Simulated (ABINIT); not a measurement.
# AlGaN₂: electron bands

AlGaN₂, trigonal, space group P3m1 (No. 156), with a = 3.145 Å and c = 5.097 Å. The plot shows bands calculated in ABINIT with the LDA functional (a plane-wave cutoff of 1225 eV). Dots are the computed points. Zero is the top of the valence band.

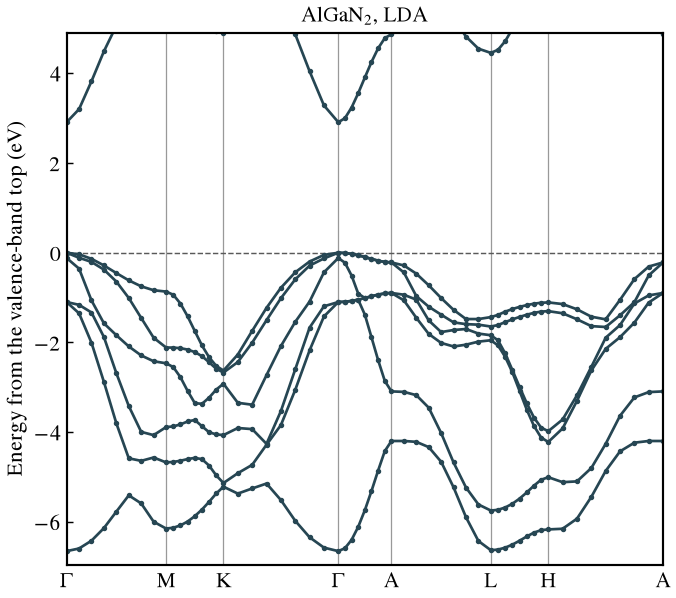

Both band edges lie at Γ on this path. The smallest gap on the path, 2.91 eV, is a vertical one to within 0.01 eV. The uppermost set of filled bands, six in number, spans 6.7 eV on these lines. Gaps from LDA tend to fall short of measured ones, often by a third or more. The run says nothing on whether this crystal structure is the stable one.

```
point  highest filled (eV)  lowest empty (eV)  difference (eV)
    Γ                 0.00               2.91             2.91
    M                −0.87               5.13             5.99
    K                −2.63               4.89             7.52
    A                −0.22               4.87             5.09
    L                −1.43               4.45             5.89
    H                −1.11               6.47             7.57
```

Some of these levels lie outside the frame of the plot.

Wall times in the study that this comes from, which may hold more runs than are used here (ABINIT, LDA, AlGaN2, 4 atoms, cutoff 45 Ha), all on 4 MPI ranks of Intel Xeon Platinum 8559C (Emerald Rapids), shared host:

| run | k-mesh | wall time |
| --- | --- | --- |
| SCF | 6×6×4 | 26 s |
| bands | – | 34 s |

Each time is that of one step. Some steps read the files of earlier runs, which need not all be listed here.
